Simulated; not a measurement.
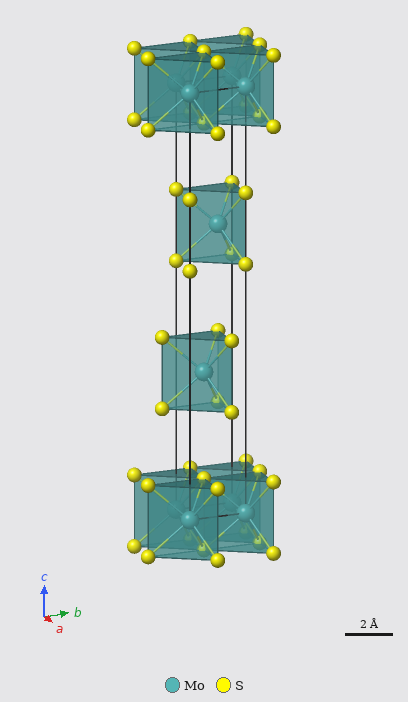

Fig. 1: The structure as given in the input (polyhedral view of the cell 3 times as large as that of the calculation, set on its symmetry axes, seen slightly off an axis; polyhedra are completed across the faces of the cell).

**Single-point calculation of MoS2 (part 1 of 2)**

The run: single-point calculation of MoS2 (R3m, 3 atoms in the cell). Method and program: DFT, HSE06, plane waves, PAW, no spin polarisation (unnamed code).

The structure derives from an entry of the Crystallography Open Database. The geometry comes from this level: r2scan-rvv10.

**Output**
```
Warning: output.stress: scf.convergence.dr2_threshold = 1e-7 eV (the SCF's general default) is looser than the 3e-10 eV advised for a printed stress (1e-10 eV for each atom of the cell: 3). What an SCF threshold leaves in a stress goes as its square root, and in the free energy as the threshold itself, and one threshold admits the most on a small cell: of the crystals measured, under no hybrid functional and no lock of the moments, on runs that ended without the residual-converged pass, on stresses that held no estimate of that error, the worst erred by over 100 MPa in a component at 1e-7 eV an atom and by under 5 at 1e-10. Set scf.convergence.dr2_threshold to 3e-10 eV or tighter. The threshold is an SCF's pass mark: one that does not reach it within its budget of iterations ends unconverged, or closes short of it on a stop that the run arms, and scf.convergence.dr2_threshold's page says what that costs each kind of run
Warning: output.stress: scf.exx.energy_threshold = 1e-6 eV is looser than the 3e-8 eV advised for a stress under a hybrid functional (1e-8 eV for each atom of the cell: 3). Every SCF of the exchange loop can meet its threshold on dr2 while the loop round them stops early: no threshold on dr2 bounds what that leaves in the stress. Set scf.exx.energy_threshold to 3e-8 eV or tighter. The threshold is the loop's pass mark: a loop that does not reach it within its budget of cycles ends unconverged, and scf.exx.energy_threshold's page has the law
basis.fft_grid_basis auto: the FFT boxes are laid along the combinations [[1, -1, 0], [0, 1, 0], [0, -1, 1]] of the cell's own vectors, 3.175, 6.460 and 3.175 Å long. The dense box has 24×45×24 points. Along the cell's own vectors, as sized, it would have 45×45×45, 3.52 times as many. Of the 6 symmetry operations that the crystal satisfies within crystal.symmetry.tolerance (time reversal apart; of a slab, those that keep its plane) the dense box along the cell's own vectors carries 6, and the one as laid loses 4 of those. basis.fft_grid_basis: typed keeps the cell's own vectors: state it where this run's energies or levels are differenced outside the engine with another run's, or held beside a run that keeps those vectors. Those combinations have planes normal to reciprocal vector 3, as the cell's own vectors have. Each planar average written beside output.write_density, output.write_potential has a row for each plane of the box: 24. The volumetric files lie along those combinations, not along the cell's own vectors: a cube or XSF file states them, and fields.json those of NumPy files.
scf.n_extra_bands = 4 over 13 filled bands (N_el = 26.0): the run solves 17 bands
Engine: dft, aarch64-unknown-linux-gnu
Pseudopotentials: kind: paw
Pseudopotential: Mo, paw, valence charge 14, recommended cutoff 420 eV (normal), Mo.paw
Pseudopotential: S, paw, valence charge 6, recommended cutoff 420 eV (normal), S.paw
Functional definition: HSE06
  parameter a = 0.25
  parameter omega = 0.11/bohr
  exchange = pbe_x - a*pbe_x_sr(omega) + a*exact_x_sr(omega)
  correlation = pbe_c
davidson cushion auto → on  (no smearing: the cushion is to keep the highest requested band from converging to the state above it; pin scf.eigensolver.cushion to override)
Crystal: 3 atoms, lattice volume = 54.080 Å³
Basis set: ecut = 420 eV, 1035 PW (Γ), FFT grids on a1−a2, a2, −a2+a3, exchange–correlation on 48×90×48 points (8 copies of the dense FFT grid, shifted against one another)
Bands: 17, of which v1, the nominal top of the filled ones, is band 13 counted from 1 (12 counted from 0)
Symmetry: 6 space group operations
Space group: R3m (ITA 160), of the structure as read, at distance tolerance 3.8e-5 Å
k-points: 32 of 216 (time reversal used)
Non-local potential: Mo, projectors of the file, l = 0: 3, l = 1: 2, l = 2: 2, l = 3: 1
Non-local potential: S, projectors of the file, l = 0: 2, l = 1: 2, l = 2: 2
PAW form: soft (Blöchl's): semilocal exchange-correlation on the pseudo side does not see the compensation charge
PAW frozen core: Mo, regenerated for the run's functional, and the local potential with it (the file was generated under x = pbe(κ = 0.804, μ = 0.2195149727645171), c = pbe(β = 0.06672455060314922))
PAW frozen core: S, regenerated for the run's functional, and the local potential with it (the file was generated under x = pbe(κ = 0.804, μ = 0.2195149727645171), c = pbe(β = 0.06672455060314922))
PAW one-centre angular grid: Mo, 590 points (default); XC on 64 Gauss nodes
PAW one-centre angular grid: S, 110 points (default); XC on 64 Gauss nodes
Initial density: superposition of atomic densities (neutral atoms: chi_scale 0, normalization atom), corrected by the library's trained network
Initial wavefunctions: pseudopotential atomic-orbital guess
Functional: x = pbe(κ = 0.804, μ = 0.2195149727645171), c = pbe(β = 0.06672455060314922), warm-up for x = pbe(κ = 0.804, μ = 0.2195149727645171) + 0.25 (exact − pbe) at short range (hse, ω = 0.20786987370883472 Å⁻¹), c = pbe(β = 0.06672455060314922); HSE06 as pw.x's `hse` composes it (authors' and Libxc's form: `xc: wpbeh`)
SCF iter   1: F=—  HF=-6762.767513 eV  |F-HF|=—  |Δ(HF+E_count)|=         —  Δρ=5.46e-3  dr2=3.84e-3  ethr=1.77e-3  ⟨swp⟩=5.4  Hψ=2352  notcnv=0
preconditioner: auto → none  [insulator: Δε(μ)=0.956 eV  Ē_g=8.133 eV  n_scr=16 (ndim 8)  ℏωp=21.4 eV  f_vac=0.018]
SCF iter   2: F=—  HF=-6762.772627 eV  |F-HF|=—  |Δ(HF+E_count)|=   5.11e-3  Δρ=2.91e-3  dr2=1.95e-3  ethr=1.48e-5  ⟨swp⟩=4.0  Hψ=1751  notcnv=0
SCF iter   3: F=—  HF=-6762.775556 eV  |F-HF|=—  |Δ(HF+E_count)|=   2.93e-3  Δρ=2.60e-3  dr2=9.88e-3  ethr=7.50e-6  ⟨swp⟩=4.0  Hψ=1649  notcnv=0  recentre
iter 4 solved again at ethr=1.89e-7 eV; its pass at ethr=7.50e-6 eV (dr2=4.91e-5 eV) is discarded
SCF iter   4: F=-6762.774513 eV  HF=-6762.774532 eV  |F-HF|=1.84e-5  |Δ(HF+E_count)|=   1.02e-3  Δρ=3.05e-4  dr2=4.96e-5  ethr=1.89e-7  ⟨swp⟩=3.0  Hψ=2827  notcnv=0
SCF 1 stopped early in 4 iterations: F = -6762.774513 eV  dr2 = 4.96e-5
  greatest PAW one-centre occupation: 0.998 electrons in one spin orbital (limit 2), on the Mo atom at site 0 (counted from 0), in its partial waves of l = 0
Initial density: handed on by an earlier stage of this run
Initial wavefunctions: those handed on with the density
Functional: x = pbe(κ = 0.804, μ = 0.2195149727645171) + 0.25 (exact − pbe) at short range (hse, ω = 0.20786987370883472 Å⁻¹), c = pbe(β = 0.06672455060314922); HSE06 as pw.x's `hse` composes it (authors' and Libxc's form: `xc: wpbeh`)
Exchange kernel: α = 0.2500, screened, ω = 0.2079 Å⁻¹, Wigner–Seitz truncation, v(0) = 1044.4313 eV·Å³, q-mesh 6×6×6, nearest image of the exchange supercell L = 19.05 Å, pair-density grid 20×45×20, without the augmentation charges, whose exchange is taken in its separable form by FFT convolution over the k-point mesh (the finest that the files' search goes to), smooth part of the exact exchange by density-matrix convolution
Frozen-core exchange: fock
SCF iter   1: F=—  HF=-6765.816417 eV  |F-HF|=—  |Δ(HF+E_count)|=         —  Δρ=1.19e-2  dr2=1.57e-1  ethr=1.91e-6  ⟨swp⟩=6.4  Hψ=2704  notcnv=0
preconditioner: auto → none  [insulator: Δε(μ)=1.465 eV  Ē_g=9.635 eV  n_scr=16 (ndim 8)  ℏωp=21.4 eV  f_vac=0.018]
SCF iter   2: F=—  HF=-6765.854664 eV  |F-HF|=—  |Δ(HF+E_count)|=   3.82e-2  Δρ=1.57e-2  dr2=4.33e-1  ethr=1.91e-6  ⟨swp⟩=5.7  Hψ=2574  notcnv=0  recentre
SCF iter   3: F=—  HF=-6765.787896 eV  |F-HF|=—  |Δ(HF+E_count)|=   6.68e-2  Δρ=3.69e-3  dr2=1.03e-2  ethr=1.91e-6  ⟨swp⟩=5.0  Hψ=2465  notcnv=0
SCF iter   4: F=—  HF=-6765.792966 eV  |F-HF|=—  |Δ(HF+E_count)|=   5.07e-3  Δρ=1.74e-3  dr2=2.11e-3  ethr=1.91e-6  ⟨swp⟩=3.8  Hψ=1809  notcnv=0
SCF iter   5: F=—  HF=-6765.792526 eV  |F-HF|=—  |Δ(HF+E_count)|=   4.40e-4  Δρ=4.86e-4  dr2=1.14e-4  ethr=1.91e-6  ⟨swp⟩=3.0  Hψ=1612  notcnv=0
SCF iter   6: F=—  HF=-6765.792859 eV  |F-HF|=—  |Δ(HF+E_count)|=   3.33e-4  Δρ=3.91e-4  dr2=2.28e-4  ethr=2.03e-7  ⟨swp⟩=3.2  Hψ=1656  notcnv=0
SCF iter   7: F=—  HF=-6765.792825 eV  |F-HF|=—  |Δ(HF+E_count)|=   3.43e-5  Δρ=1.09e-4  dr2=3.21e-5  ethr=2.03e-7  ⟨swp⟩=3.8  Hψ=1548  notcnv=0
SCF iter   8: F=-6765.792819 eV  HF=-6765.792819 eV  |F-HF|=1.01e-7  |Δ(HF+E_count)|=   6.09e-6  Δρ=2.44e-5  dr2=7.64e-7  ethr=1.04e-7  ⟨swp⟩=3.0  Hψ=1352  notcnv=0
SCF 2 stopped early in 8 iterations: F = -6765.792819 eV  dr2 = 7.64e-7
  Residual-converged pass: ⟨swp⟩=4.0  Hψ=1734  notcnv=0  max |occ|·‖R‖ = 6.1e-6 eV (tolerance 6.7e-6 eV)  dr2=7.68e-7  dr2_onsite=1.65e-8  max |Δocc| = 0.0e0
hybrid outer 1: dexx = +8.900e-3 eV, tail = 1.18e-5 eV
Exchange kernel: α = 0.2500, screened, ω = 0.2079 Å⁻¹, Wigner–Seitz truncation, v(0) = 1044.4313 eV·Å³, q-mesh 6×6×6, nearest image of the exchange supercell L = 19.05 Å, pair-density grid 20×45×20, without the augmentation charges, whose exchange is taken in its separable form by FFT convolution over the k-point mesh (the finest that the files' search goes to), smooth part of the exact exchange by density-matrix convolution
Frozen-core exchange: fock
SCF iter   1: F=—  HF=-6765.792786 eV  |F-HF|=—  |Δ(HF+E_count)|=         —  Δρ=4.19e-5  dr2=6.41e-7  ethr=2.27e-7  ⟨swp⟩=3.0  Hψ=1330  notcnv=0
preconditioner: auto → none  [insulator: Δε(μ)=1.427 eV  Ē_g=9.536 eV  n_scr=16 (ndim 8)  ℏωp=21.4 eV  f_vac=0.019]
SCF iter   2: F=—  HF=-6765.792786 eV  |F-HF|=—  |Δ(HF+E_count)|=   7.70e-8  Δρ=1.60e-5  dr2=4.33e-8  ethr=1.73e-9  ⟨swp⟩=3.1  Hψ=1543  notcnv=0
SCF iter   3: F=—  HF=-6765.792786 eV  |F-HF|=—  |Δ(HF+E_count)|=   1.33e-7  Δρ=4.16e-6  dr2=1.04e-8  ethr=9.49e-11  ⟨swp⟩=3.3  Hψ=1749  notcnv=0  defer=2
SCF iter   4: F=—  HF=-6765.792786 eV  |F-HF|=—  |Δ(HF+E_count)|=   2.62e-9  Δρ=5.35e-7  dr2=1.01e-9  ethr=3.42e-11  ⟨swp⟩=3.0  Hψ=1322  notcnv=0
SCF iter   5: F=-6765.792786 eV  HF=-6765.792786 eV  |F-HF|=5.18e-10  |Δ(HF+E_count)|=   4.08e-9  Δρ=1.11e-6  dr2=7.49e-10  ethr=1.00e-12  ⟨swp⟩=4.3  Hψ=1889  notcnv=0
SCF 3 converged in 5 iterations: F = -6765.792786 eV  dr2 = 7.49e-10
  Residual-converged pass: ⟨swp⟩=2.0  Hψ=1087  notcnv=0  max |occ|·‖R‖ = 4.9e-7 eV (tolerance 5.4e-7 eV)  dr2=7.48e-10  dr2_onsite=1.86e-11  max |Δocc| = 0.0e0
```

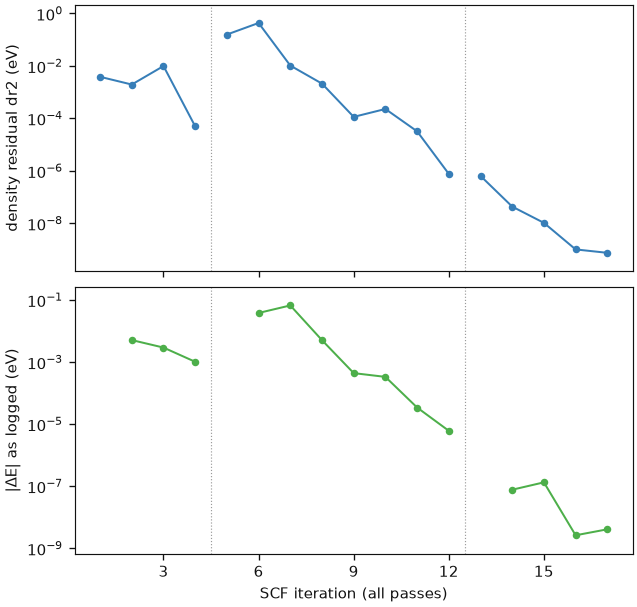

Fig. 2: Convergence of the self-consistent field: density residual dr2 and size of the energy change against the SCF iteration. The run starts with a semilocal functional; after that each stretch between dotted lines is one SCF of the hybrid functional between two exact rebuilds of the exchange operator by the outer loop. Early passes are stopped at a loose threshold. The passes take 4, 8 and 5 iterations.

```
hybrid outer 2: dexx = +2.523e-7 eV, tail = 8.03e-9 eV, Δε = 9.70e-4 eV (about 2.51e-5 eV left of the loop's levels), ΔF = 1.35e-3 eV/Å (tail 3.82e-4)
NSCF: frozen V_eff on 10 k-points
hybrid SCF converged: 2 outer / 13 inner (+4 warm-up), last move |dexx| = 2.52e-7 eV, tail = 8.03e-9 eV
Stability not checked: this state was not tested for a lower state beside it, because the functional holds exact exchange (a hybrid, or Hartree-Fock), whose exchange loop this test does not read (fock_operator; see scf.lower_state_search)
Free energy (F): -6765.792786 eV
Frozen-core exchange: fock
Harris-Foulkes:  -6765.792786 eV  (|F-HF|=5.18e-10)
Internal energy: -6765.792786 eV  (E = F + TS)
E sigma→0 (E₀):  -6765.792786 eV
Fermi energy:    10.407383 eV
--- Per-component energies (eV) ---
  E_band       = -205.599983
  E_kinetic    = 653.939296
  E_local      = -1990.040074  (includes V_loc(G=0)·N_el)
  E_nonlocal   = 197.027796
  E_hartree    = 765.811004
  E_xc         = -303.562935
  E_vxc        = -323.251954  (∫ρ·V_xc dr)
  E_exx        = -64.409045  (= α·E_x^exact, valence–valence)
  E_paw        = -4413.885125  (= ΣΔE_a)
  E_vpaw       = -146.078437  (= ΣTr[D̂ρ^β])
  E_aug_tail   = 0.000042  (compensation charges beyond the density's cutoff)
  E_ewald      = -1610.047804
  E_core_change = -0.625942  (= ΣΔE_core)
  E_smearing   = -0.000000  (= −TS)
  E_closure    = -0.000000  (closes the sum)
  Σ components = -6765.792786   (vs F -6765.792786, Δ=9.09e-13)
--- Forces (eV/Å), atoms counted from 1 ---
  atom   1  Mo     0.00000000     0.00000000     0.00268420
  atom   2  S     -0.00000000    -0.00000000     0.40486968
  atom   3  S      0.00000000    -0.00000000    -0.40755926
  max |Σ_I F_I| component: 5.39e-6 eV/Å
--- Stress (GPa, compression-positive) ---
       -2.834083       0.000000       0.000000
        0.000000      -2.834083      -0.000000
        0.000000      -0.000000      -1.466044
  P = ⅓ Tr σ = -2.3781 GPa (-23.781 kbar)
--- Band table (eV; the first three rows and the last of 32) ---
  k-point 0: bands = ["-55.1696", "-27.9085", "-27.6508", "-27.6508", "-6.2081", "-4.3754", "2.7122", "6.6262", "6.6262", "7.9448", "7.9448", "8.9214", "9.1820", "13.1506", "13.1506", "13.5372", "13.5372"]
  k-point 1: bands = ["-55.1580", "-27.8853", "-27.7697", "-27.6779", "-5.7566", "-4.2357", "3.2191", "5.7805", "6.6955", "7.0959", "7.3124", "8.9024", "9.1596", "12.5073", "13.1078", "13.2389", "13.8052"]
```

Run time: the HSE06 single point behind this (3 atoms in its input) took 2.4 min of wall time on 4 threads of Arm Neoverse N1, with a peak memory of 1.9 GiB. Launch command: `dft run input.yaml --threads 4 --pin off --max-ram 5529MiB --backend cpu --events-out ev --progress --plain --runs-dir out`. The host was shared, so the time is rough. The unnamed code was a development build.
